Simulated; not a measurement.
**BGeH (singlet): inputs that go wrong at angle Ge1–B2–H3 = 105.0°**

2 inputs are run for BGeH (singlet) as typed; the log has to tell whether the result can be used and what must change.

The runs use an electronic-structure code, Gaussian basis; the settings change from run to run.

19 further runs of the same task are left out: 13 that didn't finish, 6 set aside as unsound or not needed.

### Step 1. The system

The geometry derives from a PBE0/def2-TZVP stationary point (not a proven minimum). One angle is set to the value named; bond lengths are kept. No spin-orbit coupling is included. The filled d shell of Ge may be among the frozen orbitals whatever the setting's name suggests; the logs give the count.

3 atoms, charge 0, spin multiplicity 1.

Atoms are counted from 1 here; the program's logs count them from 0.

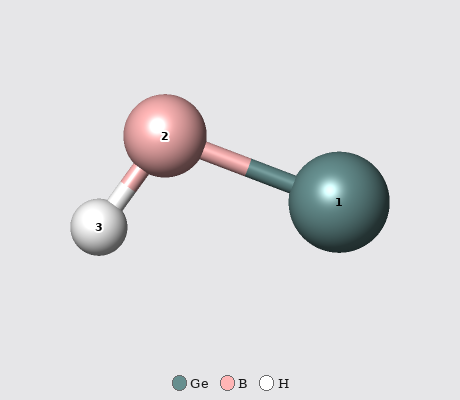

The structure; germanium teal, boron pink, hydrogen white; atoms are numbered from 1 in the order of the file.

### Step 2. Attempt 1

File in.yaml:

```yaml
crystal:
  periodic: [false, false, false]
  atoms:
    - {symbol: Ge, position_ang: [0.158579, 0.000000, 0.229157]}
    - {symbol: B, position_ang: [-1.036304, 0.000000, -1.328045]}
    - {symbol: H, position_ang: [-0.313188, 0.000000, -2.270429]}
basis:
  gaussian: {orbitals: def2-mTZVP}
magnetization: {spin_polarized: false}
correlation: {method: mp2, electrons: outside_noble_gas}
symmetry: c1
output: {forces: true}
```

On the command line:

```bash
$ dft run in.yaml --threads 1 --pin off --events-out ev --progress --plain --max-ram 2393MiB
```

Standard output:

```text
Error: YAML parse error: error: line 11 column 1: unknown field `symmetry`, expected one of crystal, accuracy, basis, kpoints, hamiltonian, magnetization, projection, total_charge, correlation, batch, efield, external_charges, scf, relax, neb, saddle, md, ramp, phonons, dielectric, real_time, elastic, magnetic_configurations, gw, evaluate, workflow, output, checkpoint, execution
  --> <input>:11:1
   |
 9 | magnetization: {spin_polarized: false}
10 | correlation: {method: mp2, electrons: outside_noble_gas}
11 | symmetry: c1
   | ^ unknown field `symmetry`, expected one of crystal, accuracy, basis, kpoints, hamiltonian, magnetization, projection, total_charge, correlation, batch, efield, external_charges, scf, relax, neb, saddle, md, ramp, phonons, dielectric, real_time, elastic, magnetic_configurations, gw, evaluate, workflow, output, checkpoint, execution
12 | output: {forces: true}
   |
```

Wall time 0.03 s (1 thread of Intel Xeon Platinum 8259CL at 2.50GHz, shared host).

**Diagnosis.** The run was refused. The input holds a key that the program doesn't read here. Cure: remove it or spell it as the reference does.

### Step 3. Attempt 2

File in.yaml:

```yaml
crystal:
  periodic: [false, false, false]
  atoms:
    - {symbol: Ge, position_ang: [-0.986304, 0.000000, -1.328045]}
    - {symbol: B, position_ang: [-1.036304, 0.000000, -1.328045]}
    - {symbol: H, position_ang: [-0.313188, 0.000000, -2.270429]}
basis:
  gaussian: {orbitals: cc-pVDZ}
magnetization: {spin_polarized: false}
correlation: {method: mp2, electrons: outside_noble_gas}
scf: {lower_state_search: light}
```

Launched as before.

Standard output:

```text
Functional definition: HF
  name "HF"
  cite "Fock, Z. Phys. 61, 126 (1930) doi:10.1007/BF01340294"
  parent pbe
  exchange = exact_x
  correlation = 0
497 factors; integrals over basis functions are off by at most 9.0e-4 eV
mean field evaluation 1: about -25462.6960 eV, gradient 1.1e2 eV
mean field evaluation 2: about -25463.1301 eV, gradient 1.1e2 eV
mean field evaluation 4: about -25468.2075 eV, gradient 1.8e0 eV
mean field evaluation 8: about -25468.2269 eV, gradient 2.0e-1 eV
mean field evaluation 16: about -25468.2284 eV, gradient 2.3e-6 eV
a density is far from that of the atoms, so the factors are made again for it
555 factors; integrals over basis functions are off by at most 6.9e-5 eV
mean field evaluation 32: about -25467.7013 eV, gradient 1.1e0 eV
mean field evaluation 64: about -25467.9589 eV, gradient 4.3e0 eV
mean field -25468.22856344 eV, -935.9401367212 hartree, gradient 5.9e-6 eV, S^2 0.000000; 2 other end points of the search recorded, 0 dependent functions left out; unrestricted orbitals would lower it
15 core orbitals not correlated: weight in the atoms' cores, before any rotation towards them, 0.406 or more for the frozen orbitals, at most 0.058 for the correlated occupied ones
reference -25468.22856344 eV, -935.9401367212 hartree; 4, 4 occupied and 27, 27 virtual orbitals, 555 factors
second order -2.46960562 eV of doubles, -0.00000000 eV of singles
Total energy: -25470.69816906 eV, -936.0308930536 hartree
```

Run time: 2.3 s. Hardware: 1 thread of Intel Xeon Platinum 8259CL at 2.50GHz, shared host.

**Diagnosis.** The run converged, which proves nothing about the input. One atom lies on top of another. The shortest distance is 0.05 Å, against 1.19 Å in the geometry of step 1. Its energy belongs to another geometry. To mend it, restore its position.

### Step 4. Summary

```tsv
attempt	level	ended	cause	time
1	MP2 on RHF/def2-mTZVP	refused	the input holds a key that the program doesn't read here	0.03 s
2	MP2 on RHF/cc-pVDZ	converged	one atom lies on top of another	2.3 s
```

1 refused, 1 converged. The input that converges on a wrong geometry or spin is the dangerous one: no error points at it, so geometry and ⟨S²⟩ have to be checked.
